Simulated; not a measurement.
**Molecular dynamics of CH3ClF2OSi (part 1 of 2)**

The run: molecular dynamics of CH3ClF2OSi, SMILES O[Si](F)(F)CCl. Method and program: RKS BLYP/def2-SVP.

The geometry comes from this level: PBE0-D4/def2-TZVP. Figures and captions count atoms from 1; the log counts them from 0 in places.

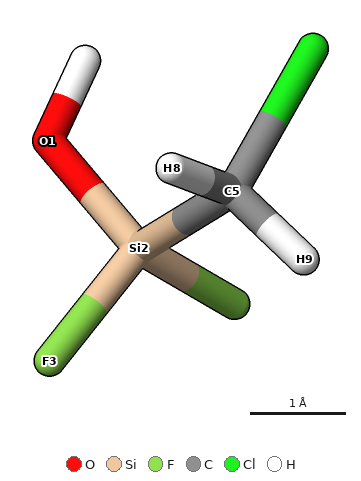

*The input geometry (stick view, seen at a tilt; atoms are numbered from 1 in the order of the input).*

Bond lengths as drawn: C–Cl 1.79 Å, C–H 1.09 Å, C–Si 1.86 Å, F–Si 1.58 Å, H–O 0.96 Å and O–Si 1.61 Å.

Summary

- outcome: finished
- mean temperature over the second half: 498 K
- trajectory: 30 steps, 60 fs
- ensemble: nvt_langevin
- temperature in the input: 700 K
- time step: 2 fs
- potential energy (last step): −28956.4358 eV
- SCF solution under orbital rotations (last step): stable
- largest force (length of the vector) (last step): 3.858 eV/Å
- dipole moment (last step): 2.26 D
- hardware: 4 threads of Arm Neoverse V1, 23 GiB of memory available, shared host
- wall time: 34 s (CPU time 2.1 min)
- peak memory: 0.15 GiB

So short a trajectory is not equilibrated. The logged temperature at the start can lie below the typed one, since it is counted over all degrees of freedom.

Input
```yaml
crystal:
  periodic: [false, false, false]
  atoms:
    - {symbol: O, position_ang: [1.740351, -0.644061, -0.137224]}
    - {symbol: Si, position_ang: [0.282181, -0.275343, -0.721389]}
    - {symbol: F, position_ang: [0.519030, 0.590496, -2.019645]}
    - {symbol: F, position_ang: [-0.514396, -1.569503, -1.159826]}
    - {symbol: C, position_ang: [-0.769652, 0.682417, 0.475211]}
    - {symbol: Cl, position_ang: [-0.798336, -0.207569, 2.028026]}
    - {symbol: H, position_ang: [1.791197, -1.084840, 0.712818]}
    - {symbol: H, position_ang: [-0.362443, 1.674433, 0.670395]}
    - {symbol: H, position_ang: [-1.799433, 0.787867, 0.134434]}
basis:
  gaussian: {orbitals: def2-SVP}
hamiltonian: {xc: {name: BLYP}}
md: {timestep: 2 fs, n_steps: 30, ensemble: nvt_langevin, temperature: 700, initial_velocities: maxwell_boltzmann, friction: 0.01, seed: 79}
```

Launched with:
```bash
dft run in.yaml --threads 4 --pin off --events-out ev --progress --plain --max-ram 10444MiB
```

Output
```
Functional definition: BLYP
  name "BLYP"
  cite "Becke, Phys. Rev. A 38, 3098 (1988) doi:10.1103/PhysRevA.38.3098"
  cite "Lee, Yang & Parr, Phys. Rev. B 37, 785 (1988) doi:10.1103/PhysRevB.37.785"
  parameter beta = 0.0042
  parameter a = 0.04918
  parameter b = 0.132
  parameter c = 0.2533
  parameter d = 0.349
  exchange = b88_x(beta = beta)
  correlation = lyp_c(a = a, b = b, c = c, d = d)
1162 factors; their error is unknown
mean field evaluation 1: about -28944.6677 eV, gradient 8.2e1 eV
mean field evaluation 2: about -28918.7557 eV, gradient 1.4e2 eV
mean field evaluation 4: about -28956.7025 eV, gradient 9.2e0 eV
mean field evaluation 8: about -28956.8652 eV, gradient 1.2e-1 eV
mean field evaluation 16: about -28956.7901 eV, gradient 1.3e-4 eV
mean field -28956.79011477 eV, -1064.1424091005 hartree, gradient 1.7e-5 eV, S^2 0.000000; 0 other end points of the search recorded, 0 dependent functions left out
the calculation of the forces begins
reference -28956.79041630 eV, -1064.1424201815 hartree; 33, 33 occupied and 74, 74 virtual orbitals, 1162 factors
md step     0: t =     0.00 fs  T =   622.2 K  F+E_penalty+E_count = -28956.79011477 eV  E_kin = 0.723856 eV  (28 SCF iters)
these checks for a lower state are left out or cut short: starts, cluster_reference, orbital_swaps, neighbouring_geometries, increment
1162 factors; their error is unknown
mean field -28956.60471415 eV, -1064.1355957533 hartree, gradient 2.3e-5 eV, S^2 0.000000; 0 other end points of the search recorded, 0 dependent functions left out
the calculation of the forces begins
reference -28956.60501460 eV, -1064.1356067946 hartree; 33, 33 occupied and 74, 74 virtual orbitals, 1162 factors
md step     1: t =     2.00 fs  T =   496.9 K  F+E_penalty+E_count = -28956.60471415 eV  E_kin = 0.578069 eV  (28 SCF iters)
[... from here on the SCF iterations and repeated set-up lines of each step are left out, up to the last step ...]
md step     2: t =     4.00 fs  T =   470.9 K  F+E_penalty+E_count = -28956.64953698 eV  E_kin = 0.547832 eV  (29 SCF iters)
md step     3: t =     6.00 fs  T =   358.8 K  F+E_penalty+E_count = -28956.53780600 eV  E_kin = 0.417430 eV  (30 SCF iters)
md step     4: t =     8.00 fs  T =   349.0 K  F+E_penalty+E_count = -28956.55462651 eV  E_kin = 0.406031 eV  (30 SCF iters)
md step     5: t =    10.00 fs  T =   400.3 K  F+E_penalty+E_count = -28956.64880564 eV  E_kin = 0.465649 eV  (29 SCF iters)
md step     6: t =    12.00 fs  T =   466.3 K  F+E_penalty+E_count = -28956.71055078 eV  E_kin = 0.542443 eV  (30 SCF iters)
md step     7: t =    14.00 fs  T =   510.1 K  F+E_penalty+E_count = -28956.69850744 eV  E_kin = 0.593380 eV  (30 SCF iters)
md step     8: t =    16.00 fs  T =   564.2 K  F+E_penalty+E_count = -28956.76720202 eV  E_kin = 0.656309 eV  (30 SCF iters)
md step     9: t =    18.00 fs  T =   476.4 K  F+E_penalty+E_count = -28956.61268130 eV  E_kin = 0.554272 eV  (31 SCF iters)
md step    10: t =    20.00 fs  T =   481.5 K  F+E_penalty+E_count = -28956.64075732 eV  E_kin = 0.560196 eV  (31 SCF iters)
md step    11: t =    22.00 fs  T =   377.9 K  F+E_penalty+E_count = -28956.47190927 eV  E_kin = 0.439598 eV  (32 SCF iters)
md step    12: t =    24.00 fs  T =   379.4 K  F+E_penalty+E_count = -28956.46513369 eV  E_kin = 0.441384 eV  (30 SCF iters)
md step    13: t =    26.00 fs  T =   396.7 K  F+E_penalty+E_count = -28956.41706386 eV  E_kin = 0.461492 eV  (31 SCF iters)
md step    14: t =    28.00 fs  T =   380.9 K  F+E_penalty+E_count = -28956.41253140 eV  E_kin = 0.443069 eV  (31 SCF iters)
md step    15: t =    30.00 fs  T =   333.3 K  F+E_penalty+E_count = -28956.41355497 eV  E_kin = 0.387799 eV  (30 SCF iters)
md step    16: t =    32.00 fs  T =   395.8 K  F+E_penalty+E_count = -28956.51196080 eV  E_kin = 0.460477 eV  (30 SCF iters)
md step    17: t =    34.00 fs  T =   378.6 K  F+E_penalty+E_count = -28956.55619024 eV  E_kin = 0.440473 eV  (30 SCF iters)
md step    18: t =    36.00 fs  T =   458.9 K  F+E_penalty+E_count = -28956.63062397 eV  E_kin = 0.533885 eV  (30 SCF iters)
md step    19: t =    38.00 fs  T =   539.2 K  F+E_penalty+E_count = -28956.70163577 eV  E_kin = 0.627277 eV  (29 SCF iters)
md step    20: t =    40.00 fs  T =   570.2 K  F+E_penalty+E_count = -28956.65234139 eV  E_kin = 0.663358 eV  (30 SCF iters)
md step    21: t =    42.00 fs  T =   564.2 K  F+E_penalty+E_count = -28956.53464690 eV  E_kin = 0.656326 eV  (30 SCF iters)
md step    22: t =    44.00 fs  T =   490.2 K  F+E_penalty+E_count = -28956.52864432 eV  E_kin = 0.570242 eV  (30 SCF iters)
md step    23: t =    46.00 fs  T =   456.7 K  F+E_penalty+E_count = -28956.41333404 eV  E_kin = 0.531277 eV  (29 SCF iters)
md step    24: t =    48.00 fs  T =   479.4 K  F+E_penalty+E_count = -28956.43740290 eV  E_kin = 0.557761 eV  (30 SCF iters)
md step    25: t =    50.00 fs  T =   459.9 K  F+E_penalty+E_count = -28956.42928260 eV  E_kin = 0.535020 eV  (29 SCF iters)
md step    26: t =    52.00 fs  T =   542.0 K  F+E_penalty+E_count = -28956.46669252 eV  E_kin = 0.630508 eV  (30 SCF iters)
md step    27: t =    54.00 fs  T =   612.5 K  F+E_penalty+E_count = -28956.54386801 eV  E_kin = 0.712506 eV  (30 SCF iters)
md step    28: t =    56.00 fs  T =   622.8 K  F+E_penalty+E_count = -28956.47093628 eV  E_kin = 0.724511 eV  (29 SCF iters)
md step    29: t =    58.00 fs  T =   517.2 K  F+E_penalty+E_count = -28956.45925838 eV  E_kin = 0.601718 eV  (30 SCF iters)
these checks for a lower state are left out or cut short: starts, cluster_reference, orbital_swaps, neighbouring_geometries, increment
1162 factors; their error is unknown
mean field -28956.43545023 eV, -1064.1293754192 hartree, gradient 2.4e-5 eV, S^2 0.000000; 0 other end points of the search recorded, 0 dependent functions left out
the calculation of the forces begins
reference -28956.43575291 eV, -1064.1293865423 hartree; 33, 33 occupied and 74, 74 virtual orbitals, 1162 factors
1162 factors; their error is unknown
mean field evaluation 256: about -28956.4920 eV, gradient 2.6e0 eV
mean field -28956.43545023 eV, -1064.1293754192 hartree, gradient 2.4e-5 eV, S^2 0.000000; 1 other end points of the search recorded, 0 dependent functions left out
the calculation of the forces begins
reference -28956.43575291 eV, -1064.1293865423 hartree; 33, 33 occupied and 74, 74 virtual orbitals, 1162 factors
md step    30: t =    60.00 fs  T =   553.3 K  F+E_penalty+E_count = -28956.43545023 eV  E_kin = 0.643699 eV  (30 SCF iters)
```

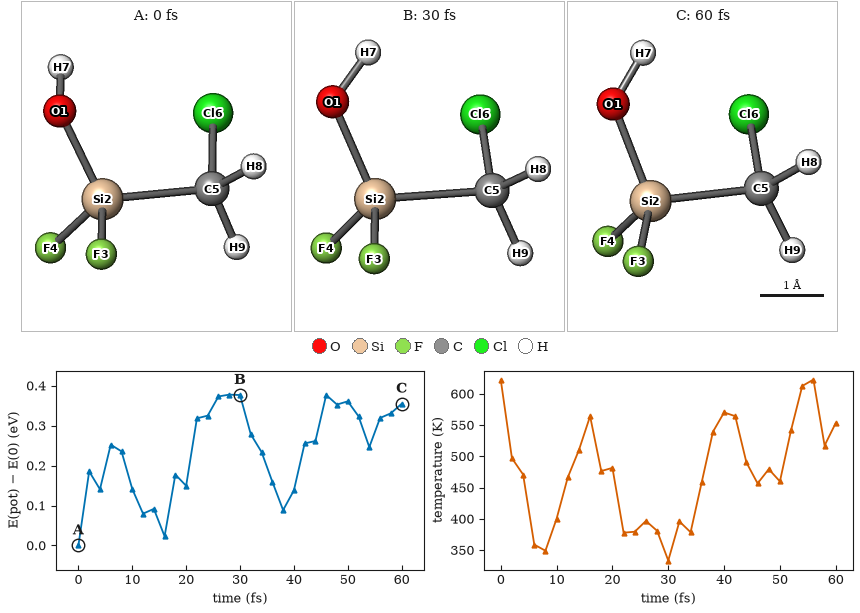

*Frames of the molecular dynamics (ball-and-stick, seen at a tilt) above the curves, on which the letters mark them.*

The trajectory kept here has 31 frames over 60 fs. The temperature starts at 622 K, ranges from 333 to 623 K and averages 498 K over the second half. The potential energy ends 0.355 eV above its first value. After an unweighted best fit of the last frame on the first, the root-mean-square displacement is 0.25 Å, and H7 has moved furthest (0.49 Å).

```
Total energy: -28956.43575291 eV, -1064.1293865423 hartree
Atom 0 at     1.645507    -0.930060    -0.109531 Å, force    -0.417774     0.267745    -1.985383 eV/Å
Atom 1 at     0.301338    -0.213021    -0.825853 Å, force     2.814653     1.306134     2.292298 eV/Å
Atom 2 at     0.694889     0.684263    -2.123041 Å, force     0.058196    -0.175965     0.096140 eV/Å
Atom 3 at    -0.729423    -1.291226    -1.241120 Å, force    -1.778957    -2.179017    -1.421756 eV/Å
Atom 4 at    -0.571887     0.730714     0.521810 Å, force    -1.428676     1.215700     0.446338 eV/Å
Atom 5 at    -0.832637    -0.642229     1.830217 Å, force    -0.024664     1.041657    -0.376527 eV/Å
Atom 6 at     1.889743    -0.878247     0.816161 Å, force    -0.230173     0.178842     0.598455 eV/Å
Atom 7 at    -0.055671     1.622346     0.994068 Å, force    -0.117032    -0.858616    -0.137630 eV/Å
Atom 8 at    -1.607429     1.151520     0.203835 Å, force     1.124427    -0.796480     0.488065 eV/Å
Dipole moment:     0.034374     0.375058     0.283741 e Å
```

Trajectory as extended XYZ (Å, eV, eV/Å), 31 frames, from step=0 to step=30
```
9
Properties=species:S:1:pos:R:3:forces:R:3 step=0 time_fs=0.0 energy=-28956.79011 temperature=622.2
O     1.7404   -0.6441   -0.1372    1.1785   0.0094  -0.1499
Si    0.2822   -0.2753   -0.7214   -0.3014   0.5297   1.0415
F     0.5190    0.5905   -2.0196    0.2773   1.0100  -1.4888
F    -0.5144   -1.5695   -1.1598   -0.9167  -1.4865  -0.5121
C    -0.7697    0.6824    0.4752    0.0939   0.0536  -0.3052
Cl   -0.7983   -0.2076    2.0280   -0.0342  -0.4736   0.8924
H     1.7912   -1.0848    0.7128    0.0639  -0.3210   0.6796
H    -0.3624    1.6744    0.6704    0.1754   0.5589   0.0543
H    -1.7994    0.7879    0.1344   -0.5366   0.1194  -0.2118
9
Properties=species:S:1:pos:R:3:forces:R:3 step=1 time_fs=2.0 energy=-28956.60471 temperature=496.9
O     1.7241   -0.6484   -0.1363    2.0081   0.2967  -0.8015
Si    0.2965   -0.2678   -0.7160   -1.9883  -0.1003   0.6112
F     0.5209    0.5920   -2.0043    0.4129   1.3403  -1.9862
F    -0.5292   -1.5673   -1.1731   -0.4399  -0.7379  -0.2037
C    -0.7620    0.7008    0.4686   -2.0940  -1.9606  -0.8761
Cl   -0.7930   -0.2208    2.0238   -0.0808  -0.4311   0.6808
H     1.7193   -1.0807    0.6950    0.2100  -0.9552   1.8948
H    -0.3775    1.6274    0.7104    1.1104   2.6967   0.4998
H    -1.8383    0.8407    0.1257    0.8615  -0.1485   0.1809
9
Properties=species:S:1:pos:R:3:forces:R:3 step=2 time_fs=4.0 energy=-28956.64954 temperature=470.9
O     1.7141   -0.6541   -0.1369    2.6690  -1.4229   2.3807
Si    0.3074   -0.2592   -0.7098   -3.2857  -0.6789   0.1086
F     0.5237    0.5964   -1.9945    0.4940   1.5170  -2.2438
F    -0.5436   -1.5681   -1.1884    0.0044  -0.0316   0.0885
C    -0.7622    0.7147    0.4568   -1.1591   0.1991   0.2011
Cl   -0.7880   -0.2344    2.0217   -0.1341  -0.3491   0.4183
H     1.6564   -1.1209    0.7471    0.2982   0.5242  -0.9074
H    -0.3458    1.6789    0.7628    0.1828   0.4548  -0.2204
H    -1.8414    0.8818    0.1310    0.9306  -0.2127   0.1744
9
Properties=species:S:1:pos:R:3:forces:R:3 step=3 time_fs=6.0 energy=-28956.53781 temperature=358.8
O     1.7141   -0.6645   -0.1322    2.5382  -1.7585   3.0257
Si    0.3137   -0.2506   -0.7046   -3.7370  -1.1736  -0.2118
F     0.5280    0.6042   -1.9886    0.5387   1.5395  -2.2883
F    -0.5585   -1.5696   -1.2014    0.3789   0.5364   0.3244
C    -0.7666    0.7292    0.4443    0.5145   1.8034   1.4294
Cl   -0.7862   -0.2466    2.0207   -0.1985  -0.1831   0.1158
H     1.6150   -1.1348    0.7685    0.4378   0.8185  -1.4812
H    -0.3068    1.7490    0.8014   -0.6259  -1.4129  -0.8994
H    -1.8148    0.9249    0.1339    0.1534  -0.1695  -0.0146
9
Properties=species:S:1:pos:R:3:forces:R:3 step=4 time_fs=8.0 energy=-28956.55463 temperature=349.0
O     1.7236   -0.6794   -0.1229    1.9271  -0.6546   1.0493
Si    0.3146   -0.2444   -0.7011   -3.4028  -1.5047  -0.2369
F     0.5327    0.6133   -1.9844    0.5635   1.4688  -2.2209
F    -0.5738   -1.5684   -1.2097    0.6314   0.8867   0.4764
C    -0.7703    0.7494    0.4363    1.4634   1.7766   1.9044
Cl   -0.7862   -0.2579    2.0200   -0.2323   0.0509  -0.1550
H     1.5985   -1.1050    0.7438    0.3654  -0.1425   0.3148
H    -0.3076    1.7840    0.8015   -0.6750  -1.7483  -0.9303
H    -1.7911    0.9600    0.1296   -0.6407  -0.1328  -0.2019
9
Properties=species:S:1:pos:R:3:forces:R:3 step=5 time_fs=10.0 energy=-28956.64881 temperature=400.3
O     1.7394   -0.6972   -0.1152    1.2456   0.3990  -1.0446
Si    0.3115   -0.2446   -0.6984   -2.7343  -1.5132  -0.2110
F     0.5391    0.6223   -1.9838    0.5352   1.2466  -1.9257
F    -0.5883   -1.5641   -1.2165    0.7469   1.0220   0.5501
C    -0.7701    0.7732    0.4379    0.6389   0.6021   1.2662
Cl   -0.7863   -0.2698    2.0186   -0.2239   0.2883  -0.3126
H     1.5966   -1.0712    0.7340    0.1528  -0.9571   2.1072
H    -0.3377    1.7706    0.7667   -0.1245  -0.7734  -0.3768
H    -1.8010    0.9843    0.1163   -0.2368  -0.3143  -0.0527
9
Properties=species:S:1:pos:R:3:forces:R:3 step=6 time_fs=12.0 energy=-28956.71055 temperature=466.3
O     1.7586   -0.7156   -0.1113    0.1216  -0.4412   1.1973
Si    0.3065   -0.2495   -0.6947   -1.9211  -1.2524  -0.2986
F     0.5477    0.6337   -1.9880    0.4295   0.8262  -1.3279
F    -0.5995   -1.5589   -1.2234    0.7547   1.0313   0.5684
C    -0.7677    0.7948    0.4464   -1.1228  -1.8431  -0.0077
Cl   -0.7873   -0.2828    2.0153   -0.1920   0.4743  -0.3503
H     1.6044   -1.0696    0.8068    0.4357   0.1832  -0.5515
H    -0.3630    1.7309    0.7281    0.8585   1.4718   0.5207
H    -1.8281    0.9888    0.1028    0.6358  -0.4500   0.2496
9
Properties=species:S:1:pos:R:3:forces:R:3 step=7 time_fs=14.0 energy=-28956.69851 temperature=510.1
O     1.7780   -0.7341   -0.1039   -0.7509  -0.5729   2.1009
Si    0.2994   -0.2556   -0.6923   -0.9432  -0.8621  -0.3930
F     0.5581    0.6476   -1.9951    0.2971   0.3377  -0.6592
F    -0.6093   -1.5519   -1.2293    0.7018   0.9469   0.5347
C    -0.7688    0.8102    0.4520   -0.9716  -2.1781  -0.1512
Cl   -0.7898   -0.2970    2.0093   -0.1570   0.5923  -0.3486
H     1.6342   -1.0612    0.8665    0.4605   0.6181  -1.9049
H    -0.3517    1.7481    0.7175    0.7321   1.3862   0.5487
H    -1.8316    0.9657    0.1041    0.6311  -0.2682   0.2726
9
Properties=species:S:1:pos:R:3:forces:R:3 step=8 time_fs=16.0 energy=-28956.76720 temperature=564.2
O     1.7953   -0.7518   -0.0911   -1.2607   0.1245   0.4863
Si    0.2915   -0.2632   -0.6912   -0.0046  -0.2911  -0.4935
F     0.5694    0.6628   -2.0039    0.1546  -0.1697  -0.0032
F    -0.6180   -1.5443   -1.2340    0.6187   0.7927   0.4669
C    -0.7738    0.8221    0.4566    0.8267  -0.5232   0.5699
Cl   -0.7938   -0.3135    2.0024   -0.1373   0.6635  -0.3502
H     1.6818   -1.0336    0.8574    0.2109   0.1577  -0.6608
H    -0.3130    1.8190    0.7358   -0.3683  -0.7801  -0.0933
H    -1.8175    0.9398    0.1177   -0.0401   0.0257   0.0778
9
Properties=species:S:1:pos:R:3:forces:R:3 step=9 time_fs=18.0 energy=-28956.61268 temperature=476.4
O     1.8079   -0.7706   -0.0789   -1.5281   1.0956  -2.8272
Si    0.2839   -0.2722   -0.6904    0.7267   0.3651  -0.5559
F     0.5788    0.6781   -2.0119    0.0175  -0.6270   0.5560
F    -0.6266   -1.5368   -1.2369    0.5117   0.6019   0.3789
C    -0.7767    0.8339    0.4673    1.6134  -0.2056   0.7231
Cl   -0.7989   -0.3306    1.9943   -0.1140   0.6889  -0.3029
H     1.7271   -0.9920    0.8255   -0.0899  -0.6463   2.3842
H    -0.2885    1.8520    0.7605   -0.8038  -1.4850  -0.3358
H    -1.8141    0.9254    0.1345   -0.3335   0.2125  -0.0204
```
